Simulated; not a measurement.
Geometry relaxation, with input and output: Ru16CO2 (part 1 of 3)

- system: Ru16CO2 (slab, 19 atoms in the cell)
- method: DFT PBE+D3(BJ), scalar-relativistic, plane waves, PAW, no spin polarisation

The structure derives from an entry of the Crystallography Open Database. The input holds or restrains some coordinates. Forces given for the steps count only the free coordinates. It belongs to a series of runs on one base structure; here: 1 CO2 a cell, flat, over a hollow Ru-Ru-Ru site. Figures and captions count atoms from 1; the log counts them from 0 in places.

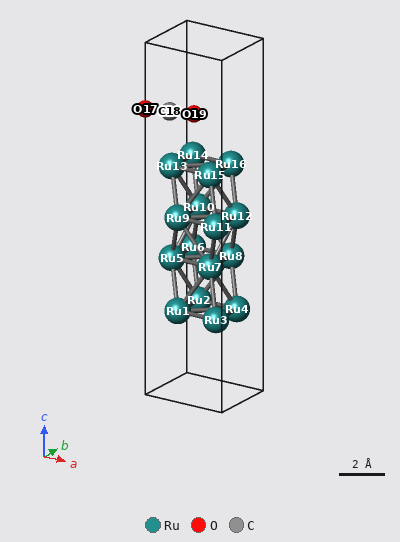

*The structure as given in the input (ball-and-stick view of the cell of the calculation, with the vacuum cut short, seen slightly off an axis; atoms are numbered from 1 in the order of the input). An atom can appear more than once, as a periodic image.*

Summary:

- outcome: converged under the restraints of the input
- electrons treated: 272
- free energy: −95443.1352 eV
- work function, top face: 4.58 eV
- work function, bottom face: 4.99 eV
- Fermi energy: 5.753 eV
- gap on the k-point mesh: none (metallic)
- final volume: 615.05 Å³
- work function (upper face): 4.58 eV
- largest force (length of the vector) at the end, held atoms and coordinates included: 0.640 eV/Å
- hardware: 4 threads of Arm Neoverse V1, 24 GiB of memory available, shared host
- wall time: 8.1 min (CPU time 31 min)
- peak memory: 2.5 GiB

Notes:

Warnings of the run: the exchange-correlation potential is rough where the density is thin.

Input:
```yaml
crystal:
  lattice:
    - [5.3951895498, 0.0, 0.0]
    - [-2.6975947749, 4.6723712083, 0.0]
    - [0.0, 0.0, 24.398726996]
  atoms:
    - { symbol: Ru, position: [0.3333333333, 0.1666666667, 0.327885959] }
    - { symbol: Ru, position: [0.3333333333, 0.6666666667, 0.327885959] }
    - { symbol: Ru, position: [0.8333333333, 0.1666666667, 0.327885959] }
    - { symbol: Ru, position: [0.8333333333, 0.6666666667, 0.327885959] }
    - { symbol: Ru, position: [0.1666666667, 0.3333333333, 0.4153048231] }
    - { symbol: Ru, position: [0.1666666667, 0.8333333333, 0.4153048231] }
    - { symbol: Ru, position: [0.6666666667, 0.3333333333, 0.4153048231] }
    - { symbol: Ru, position: [0.6666666667, 0.8333333333, 0.4153048231] }
    - { symbol: Ru, position: [0.3333333333, 0.1666666667, 0.5033078949] }
    - { symbol: Ru, position: [0.3333333333, 0.6666666667, 0.5033078949] }
    - { symbol: Ru, position: [0.8333333333, 0.1666666667, 0.5033078949] }
    - { symbol: Ru, position: [0.8333333333, 0.6666666667, 0.5033078949] }
    - { symbol: Ru, position: [0.1666666667, 0.3333333333, 0.5880089416] }
    - { symbol: Ru, position: [0.1666666667, 0.8333333333, 0.5880089416] }
    - { symbol: Ru, position: [0.6666666667, 0.3333333333, 0.5880089416] }
    - { symbol: Ru, position: [0.6666666667, 0.8333333333, 0.5880089416] }
    - { symbol: O, position: [0.0, 0.0, 0.7035887422] }
    - { symbol: C, position: [0.2627943732, 0.1028411397, 0.7035887422] }
    - { symbol: O, position: [0.5255887464, 0.2056822795, 0.7035887422] }
basis:
  ecutwfc: 420
kpoints:
  mp_grid: { grid: [4, 4, 1] }
hamiltonian:
  xc: pbe
  dispersion: d3bj
scf:
  occupations: { method: gaussian, width: 0.1 }
output:
  forces: true
  eigenvalues: true
  write_density: true
  write_potential: true
  elf: true
  volumetric_format: npy
relax:
  adjacent_minimum: "off"
  f_tol: 0.04
  max_steps: 100
  constraints: [{ sites: [0, 1, 2, 3, 4, 5, 6, 7] }]
efield:
  axis: 3
  dipole_correction: true
  ramp_width: 0.04
```

Run as:
```bash
dft run input.yaml --threads 4 --pin off --max-ram 10240MiB --backend cpu --events-out ev --progress --plain --runs-dir out
```

What the program printed:
```
Engine: dft, aarch64-unknown-linux-gnu
Pseudopotentials: kind: paw
Pseudopotential: Ru, paw, valence charge 16, recommended cutoff 420 eV (normal), Ru.paw
Pseudopotential: O, paw, valence charge 6, recommended cutoff 420 eV (normal), O.paw
Pseudopotential: C, paw, valence charge 4, recommended cutoff 420 eV (normal), C.paw
Functional definition: PBE
  parameter kappa = 0.804
  parameter beta = 0.06672455060314922
  exchange = pbe_x(kappa = kappa, mu = beta*pi^2/3)
  correlation = pbe_c(beta = beta)
Crystal: 19 atoms, lattice volume = 615.051 Å³
Basis set: ecut = 420 eV, 11943 PW (Γ), exchange–correlation on 80×80×360 points (8 copies of the dense FFT grid, shifted against one another)
Bands: 164, of which v1, the nominal top of the filled ones, is band 136 counted from 1 (135 counted from 0)
Symmetry: 1 space group operations
Space group: P1 (ITA 1), of the structure as read, at distance tolerance 8.5e-5 Å
k-points: 10 of 16 (time reversal used)
Non-local potential: Ru, projectors of the file, l = 0: 3, l = 1: 2, l = 2: 2, l = 3: 1
Non-local potential: O, projectors of the file, l = 0: 2, l = 1: 2, l = 2: 1
Non-local potential: C, projectors of the file, l = 0: 2, l = 1: 2, l = 2: 1
PAW form: soft (Blöchl's): semilocal exchange-correlation on the pseudo side does not see the compensation charge
PAW one-centre angular grid: Ru, 590 points (default); XC on 64 Gauss nodes
PAW one-centre angular grid: O, 110 points (default); XC on 64 Gauss nodes
PAW one-centre angular grid: C, 110 points (default); XC on 64 Gauss nodes
Initial density: superposition of atomic densities (neutral atoms: chi_scale 0, normalization atom), corrected by the library's trained network
Initial wavefunctions: pseudopotential atomic-orbital guess
Functional: x = pbe(κ = 0.804, μ = 0.2195149727645171), c = pbe(β = 0.06672455060314922)
SCF iter   1: F=—  HF=-95442.733094 eV  |F-HF|=—  |Δ(HF+E_count)|=         —  Δρ=1.14e-2  dr2=3.88e0  ethr=1.77e-3  p=0.083 e·Å  D=2.45e-2 V/Å  ΔV_dip=-0.60 eV  dr2_dipole=1.03e-1  V_vac-E_F(+/−)=4.13/4.73 eV  ⟨swp⟩=6.7  Hψ=6783  notcnv=0
efield: sawtooth ramp at fractional position 0.9957 (placed from the atoms, in the widest stretch of the axis that holds none; the zero of the levels goes with the place), width 0.0400; the density the first Hamiltonian is built on has a dipole p = 0.083 e·Å; the dipole correction subtracts the counter field D = 2.45e-2 V/Å, which shifts the + side's vacuum level by -0.60 eV against the − side's; the planar-averaged density in the ramp window peaks in size at 1.4e-5 e/Å³
preconditioner: auto → LDOS  [metal: Δε(μ)=0.003 eV  Ē_g=5.399 eV  σ=0.100 eV  W_gap=0.01  n_scr=126 (ndim 8)  ℏωp=18.0 eV  f_vac=0.541  D(μ)=26.88/eV (n_scr^D=254)  β→1.0]
SCF iter   2: F=—  HF=-95442.653798 eV  |F-HF|=—  |Δ(HF+E_count)|=   7.93e-2  Δρ=5.98e-3  dr2=2.13e-1  ethr=1.43e-3  p=0.080 e·Å  D=2.37e-2 V/Å  ΔV_dip=-0.58 eV  dr2_dipole=1.65e-2  V_vac-E_F(+/−)=4.29/4.87 eV  ⟨swp⟩=2.0  Hψ=1927  notcnv=0  defer=65
SCF iter   3: F=—  HF=-95442.633163 eV  |F-HF|=—  |Δ(HF+E_count)|=   2.06e-2  Δρ=3.70e-3  dr2=1.27e-1  ethr=7.84e-5  p=0.090 e·Å  D=2.65e-2 V/Å  ΔV_dip=-0.65 eV  dr2_dipole=8.31e-3  V_vac-E_F(+/−)=4.31/4.95 eV  ⟨swp⟩=3.0  Hψ=2878  notcnv=0  defer=145
SCF iter   4: F=—  HF=-95442.617938 eV  |F-HF|=—  |Δ(HF+E_count)|=   1.52e-2  Δρ=9.02e-4  dr2=1.19e-2  ethr=4.66e-5  p=0.089 e·Å  D=2.61e-2 V/Å  ΔV_dip=-0.64 eV  dr2_dipole=2.66e-3  V_vac-E_F(+/−)=4.32/4.96 eV  ⟨swp⟩=2.1  Hψ=2184  notcnv=0  defer=145
SCF iter   5: F=—  HF=-95442.617541 eV  |F-HF|=—  |Δ(HF+E_count)|=   3.97e-4  Δρ=3.73e-4  dr2=2.48e-3  ethr=4.38e-6  p=0.087 e·Å  D=2.56e-2 V/Å  ΔV_dip=-0.63 eV  dr2_dipole=8.56e-4  V_vac-E_F(+/−)=4.35/4.97 eV  ⟨swp⟩=2.0  Hψ=2597  notcnv=0  defer=48
SCF iter   6: F=—  HF=-95442.617464 eV  |F-HF|=—  |Δ(HF+E_count)|=   7.72e-5  Δρ=1.01e-4  dr2=2.62e-4  ethr=9.12e-7  p=0.086 e·Å  D=2.53e-2 V/Å  ΔV_dip=-0.62 eV  dr2_dipole=8.79e-5  V_vac-E_F(+/−)=4.37/4.98 eV  ⟨swp⟩=2.0  Hψ=2197  notcnv=0  defer=48
SCF iter   7: F=-95442.617464 eV  HF=-95442.617474 eV  |F-HF|=9.51e-6  |Δ(HF+E_count)|=   1.01e-5  Δρ=6.74e-5  dr2=3.29e-5  ethr=1.47e-8  p=0.085 e·Å  D=2.50e-2 V/Å  ΔV_dip=-0.61 eV  dr2_dipole=2.71e-6  V_vac-E_F(+/−)=4.38/4.99 eV  ⟨swp⟩=19.2  Hψ=17719  notcnv=0
SCF 1 converged in 7 iterations: F = -95442.617464 eV  dr2 = 3.29e-5
  greatest PAW one-centre occupation: 0.998 electrons in one spin orbital (limit 2), on the Ru atom at site 13 (counted from 0), in its partial waves of l = 0
relax step   1: F+E_penalty+E_count = -95442.61746410 eV  Δ(F+E_penalty+E_count) = +0.000e0 eV  max|allowed force component| = 4.674e0 eV/Å  Δτ_max = 0.0000 Å  (7 SCF iters, dr2 threshold 4.00e-5 eV, accepted)
Initial density: handed on by an earlier stage of this run
Initial wavefunctions: those handed on with the density
iter 1 solved again at ethr=1.73e-4 eV; its pass at ethr=3.10e-3 eV (dr2=4.71e-1 eV) is discarded
SCF iter   1: F=—  HF=-95443.127753 eV  |F-HF|=—  |Δ(HF+E_count)|=         —  Δρ=1.04e-2  dr2=4.81e-1  ethr=1.73e-4  p=0.085 e·Å  D=2.50e-2 V/Å  ΔV_dip=-0.61 eV  dr2_dipole=1.53e-2  V_vac-E_F(+/−)=4.38/4.99 eV  ⟨swp⟩=2.0  Hψ=5668  notcnv=0  defer=63
efield: sawtooth ramp at fractional position 0.9957 (handed on by an earlier solve), width 0.0400; the density the first Hamiltonian is built on has a dipole p = 0.085 e·Å; the dipole correction subtracts the counter field D = 2.50e-2 V/Å, which shifts the + side's vacuum level by -0.61 eV against the − side's; the planar-averaged density in the ramp window peaks in size at 2.3e-6 e/Å³
preconditioner: auto → LDOS  [metal: Δε(μ)=0.026 eV  Ē_g=5.518 eV  σ=0.100 eV  W_gap=0.15  n_scr=126 (ndim 8)  ℏωp=18.0 eV  f_vac=0.539  D(μ)=29.98/eV (n_scr^D=292)  β→1.0]
SCF iter   2: F=—  HF=-95443.063254 eV  |F-HF|=—  |Δ(HF+E_count)|=   6.45e-2  Δρ=4.33e-3  dr2=9.77e-2  ethr=1.73e-4  p=0.086 e·Å  D=2.52e-2 V/Å  ΔV_dip=-0.62 eV  dr2_dipole=1.49e-3  V_vac-E_F(+/−)=4.38/5.00 eV  ⟨swp⟩=3.0  Hψ=2490  notcnv=0  defer=63
SCF iter   3: F=—  HF=-95443.034065 eV  |F-HF|=—  |Δ(HF+E_count)|=   2.92e-2  Δρ=1.48e-3  dr2=1.58e-2  ethr=3.59e-5  p=0.085 e·Å  D=2.51e-2 V/Å  ΔV_dip=-0.61 eV  dr2_dipole=4.33e-4  V_vac-E_F(+/−)=4.38/4.99 eV  ⟨swp⟩=3.0  Hψ=2808  notcnv=0  defer=69
SCF iter   4: F=—  HF=-95443.032405 eV  |F-HF|=—  |Δ(HF+E_count)|=   1.66e-3  Δρ=8.40e-4  dr2=6.02e-3  ethr=5.82e-6  p=0.081 e·Å  D=2.39e-2 V/Å  ΔV_dip=-0.58 eV  dr2_dipole=1.70e-4  V_vac-E_F(+/−)=4.41/4.99 eV  ⟨swp⟩=3.0  Hψ=2376  notcnv=0  defer=69
SCF iter   5: F=—  HF=-95443.031627 eV  |F-HF|=—  |Δ(HF+E_count)|=   7.78e-4  Δρ=2.39e-4  dr2=9.97e-4  ethr=2.21e-6  p=0.079 e·Å  D=2.33e-2 V/Å  ΔV_dip=-0.57 eV  dr2_dipole=7.37e-5  V_vac-E_F(+/−)=4.43/4.99 eV  ⟨swp⟩=2.4  Hψ=1849  notcnv=0  defer=69
SCF iter   6: F=—  HF=-95443.031576 eV  |F-HF|=—  |Δ(HF+E_count)|=   5.09e-5  Δρ=1.05e-4  dr2=9.40e-5  ethr=3.68e-8  p=0.077 e·Å  D=2.27e-2 V/Å  ΔV_dip=-0.55 eV  dr2_dipole=3.61e-6  V_vac-E_F(+/−)=4.44/4.99 eV  ⟨swp⟩=21.5  Hψ=18485  notcnv=0
SCF iter   7: F=-95443.031564 eV  HF=-95443.031566 eV  |F-HF|=1.75e-6  |Δ(HF+E_count)|=   1.03e-5  Δρ=2.27e-5  dr2=5.68e-6  ethr=3.46e-8  p=0.077 e·Å  D=2.25e-2 V/Å  ΔV_dip=-0.55 eV  dr2_dipole=2.13e-7  V_vac-E_F(+/−)=4.44/4.99 eV  ⟨swp⟩=15.9  Hψ=17805  notcnv=0
SCF 2 converged in 7 iterations: F = -95443.031564 eV  dr2 = 5.68e-6
relax step   2: F+E_penalty+E_count = -95443.03156390 eV  Δ(F+E_penalty+E_count) = -4.141e-1 eV  max|allowed force component| = 1.306e0 eV/Å  Δτ_max = 0.1946 Å  (7 SCF iters, dr2 threshold 1.00e-4 eV, accepted)
[... from here on the SCF iterations and repeated set-up lines of each step are left out, up to the last step ...]
SCF 3 converged in 6 iterations: F = -95443.099610 eV  dr2 = 3.68e-5
relax step   3: F+E_penalty+E_count = -95443.09961009 eV  Δ(F+E_penalty+E_count) = -6.805e-2 eV  max|allowed force component| = 2.053e-1 eV/Å  Δτ_max = 0.1902 Å  (6 SCF iters, dr2 threshold 1.00e-4 eV, accepted)
SCF 4 converged in 8 iterations: F = -95443.116955 eV  dr2 = 1.41e-6
relax step   4: F+E_penalty+E_count = -95443.11695470 eV  Δ(F+E_penalty+E_count) = -1.734e-2 eV  max|allowed force component| = 3.384e-1 eV/Å  Δτ_max = 0.1915 Å  (8 SCF iters, dr2 threshold 2.64e-6 eV, accepted)
SCF 5 converged in 7 iterations: F = -95443.124936 eV  dr2 = 2.92e-6
relax step   5: F+E_penalty+E_count = -95443.12493593 eV  Δ(F+E_penalty+E_count) = -7.981e-3 eV  max|allowed force component| = 6.423e-2 eV/Å  Δτ_max = 0.1536 Å  (7 SCF iters, dr2 threshold 7.16e-6 eV, accepted)
SCF 6 converged in 9 iterations: F = -95443.129889 eV  dr2 = 4.29e-8
relax step   6: F+E_penalty+E_count = -95443.12988941 eV  Δ(F+E_penalty+E_count) = -4.953e-3 eV  max|allowed force component| = 1.836e-1 eV/Å  Δτ_max = 0.1999 Å  (9 SCF iters, accepted)
SCF 7 converged in 9 iterations: F = -95443.131774 eV  dr2 = 2.72e-8
relax step   7: F+E_penalty+E_count = -95443.13177402 eV  Δ(F+E_penalty+E_count) = -1.885e-3 eV  max|allowed force component| = 2.950e-1 eV/Å  Δτ_max = 0.1623 Å  (9 SCF iters, dr2 threshold 2.11e-6 eV, accepted)
SCF 8 converged in 5 iterations: F = -95443.133653 eV  dr2 = 1.29e-5
relax step   8: F+E_penalty+E_count = -95443.13365334 eV  Δ(F+E_penalty+E_count) = -1.879e-3 eV  max|allowed force component| = 1.921e-1 eV/Å  Δτ_max = 0.0598 Å  (5 SCF iters, dr2 threshold 8.70e-5 eV, accepted)
SCF 9 converged in 6 iterations: F = -95443.134659 eV  dr2 = 6.11e-6
relax step   9: F+E_penalty+E_count = -95443.13465873 eV  Δ(F+E_penalty+E_count) = -1.005e-3 eV  max|allowed force component| = 5.654e-2 eV/Å  Δτ_max = 0.1030 Å  (6 SCF iters, dr2 threshold 1.56e-5 eV, accepted)
SCF 10 converged in 8 iterations: F = -95443.135068 eV  dr2 = 3.68e-8
relax step  10: F+E_penalty+E_count = -95443.13506799 eV  Δ(F+E_penalty+E_count) = -4.093e-4 eV  max|allowed force component| = 4.620e-2 eV/Å  Δτ_max = 0.0301 Å  (8 SCF iters, accepted)
SCF iter   1: F=—  HF=-95443.135215 eV  |F-HF|=—  |Δ(HF+E_count)|=         —  Δρ=8.51e-4  dr2=3.99e-3  ethr=2.91e-5  p=0.057 e·Å  D=1.66e-2 V/Å  ΔV_dip=-0.41 eV  dr2_dipole=3.89e-4  V_vac-E_F(+/−)=4.59/5.00 eV  ⟨swp⟩=3.0  Hψ=2729  notcnv=0  defer=38
efield: sawtooth ramp at fractional position 0.9957 (handed on by an earlier solve), width 0.0400; the density the first Hamiltonian is built on has a dipole p = 0.057 e·Å; the dipole correction subtracts the counter field D = 1.66e-2 V/Å, which shifts the + side's vacuum level by -0.41 eV against the − side's; the planar-averaged density in the ramp window peaks in size at 1.4e-6 e/Å³
preconditioner: auto → LDOS  [metal: Δε(μ)=0.024 eV  Ē_g=5.482 eV  σ=0.100 eV  W_gap=0.13  n_scr=126 (ndim 8)  ℏωp=18.0 eV  f_vac=0.537  D(μ)=30.57/eV (n_scr^D=304)  β→1.0]
SCF iter   2: F=—  HF=-95443.134716 eV  |F-HF|=—  |Δ(HF+E_count)|=   4.99e-4  Δρ=3.32e-4  dr2=8.47e-4  ethr=1.47e-6  p=0.058 e·Å  D=1.72e-2 V/Å  ΔV_dip=-0.42 eV  dr2_dipole=1.21e-4  V_vac-E_F(+/−)=4.58/5.00 eV  ⟨swp⟩=3.0  Hψ=2824  notcnv=0  defer=39
SCF iter   3: F=—  HF=-95443.134550 eV  |F-HF|=—  |Δ(HF+E_count)|=   1.65e-4  Δρ=1.86e-4  dr2=2.81e-4  ethr=3.11e-7  p=0.057 e·Å  D=1.68e-2 V/Å  ΔV_dip=-0.41 eV  dr2_dipole=2.19e-5  V_vac-E_F(+/−)=4.59/5.00 eV  ⟨swp⟩=3.0  Hψ=2417  notcnv=0  defer=39
SCF iter   4: F=—  HF=-95443.134513 eV  |F-HF|=—  |Δ(HF+E_count)|=   3.78e-5  Δρ=1.00e-4  dr2=8.63e-5  ethr=1.03e-7  p=0.057 e·Å  D=1.68e-2 V/Å  ΔV_dip=-0.41 eV  dr2_dipole=5.32e-6  V_vac-E_F(+/−)=4.59/5.00 eV  ⟨swp⟩=3.0  Hψ=2369  notcnv=0  defer=39
SCF iter   5: F=—  HF=-95443.135249 eV  |F-HF|=—  |Δ(HF+E_count)|=   7.36e-4  Δρ=3.56e-5  dr2=1.83e-5  ethr=3.17e-8  p=0.057 e·Å  D=1.69e-2 V/Å  ΔV_dip=-0.41 eV  dr2_dipole=2.35e-6  V_vac-E_F(+/−)=4.58/5.00 eV  ⟨swp⟩=2.7  Hψ=1844  notcnv=0  defer=39
SCF iter   6: F=—  HF=-95443.135247 eV  |F-HF|=—  |Δ(HF+E_count)|=   1.43e-6  Δρ=1.44e-5  dr2=2.13e-6  ethr=6.72e-9  p=0.057 e·Å  D=1.69e-2 V/Å  ΔV_dip=-0.41 eV  dr2_dipole=2.35e-7  V_vac-E_F(+/−)=4.58/5.00 eV  ⟨swp⟩=2.1  Hψ=2131  notcnv=0  defer=39
SCF iter   7: F=-95443.135247 eV  HF=-95443.135247 eV  |F-HF|=6.62e-9  |Δ(HF+E_count)|=   4.32e-8  Δρ=3.34e-6  dr2=8.57e-8  ethr=3.68e-11  p=0.057 e·Å  D=1.69e-2 V/Å  ΔV_dip=-0.41 eV  dr2_dipole=4.43e-9  V_vac-E_F(+/−)=4.58/5.00 eV  ⟨swp⟩=16.4  Hψ=14652  notcnv=0
SCF 11 converged in 7 iterations: F = -95443.135247 eV  dr2 = 8.57e-8
relax step  11: F+E_penalty+E_count = -95443.13524716 eV  Δ(F+E_penalty+E_count) = -1.792e-4 eV  max|allowed force component| = 1.213e-2 eV/Å  Δτ_max = 0.0208 Å  (7 SCF iters, accepted)
```

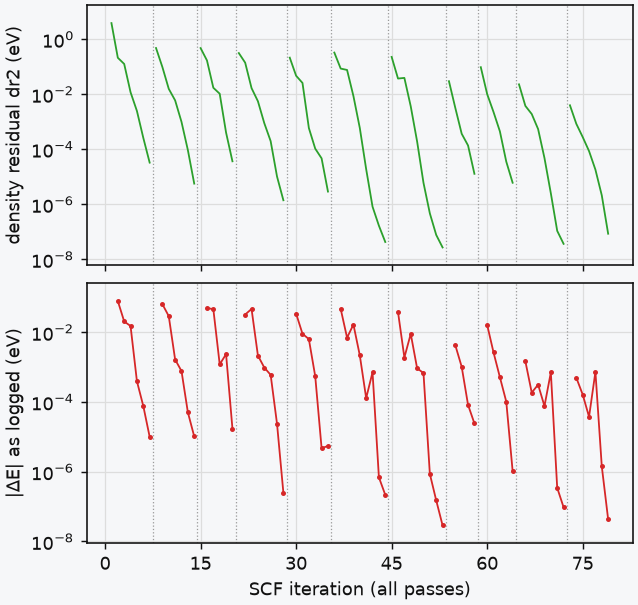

*Convergence of the self-consistent field: density residual dr2 and size of the energy change against the SCF iteration. The dotted lines part the SCF passes of the relaxation: geometry steps, rejected trials and re-solves on a re-selected basis.*

The 11 passes take 5 to 9 iterations each, 79 in all.

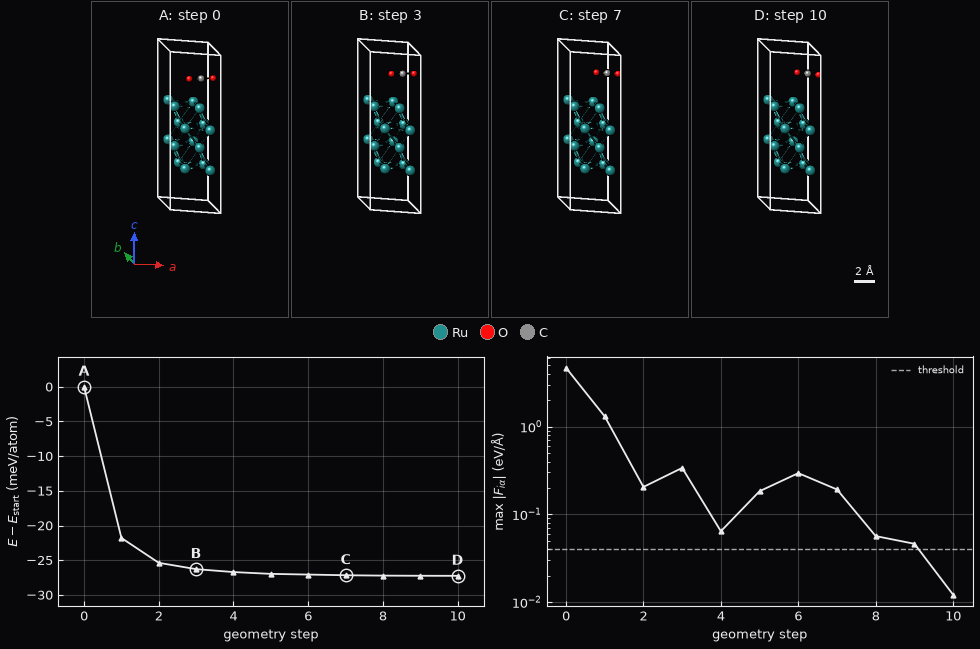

*Frames of the restrained relaxation (ball-and-stick view of the cell of the calculation, with the vacuum cut short (origin shifted), seen slightly off an axis) above the curves, on which the letters mark them (the first geometry is step 0 here and step 1 in the log).*
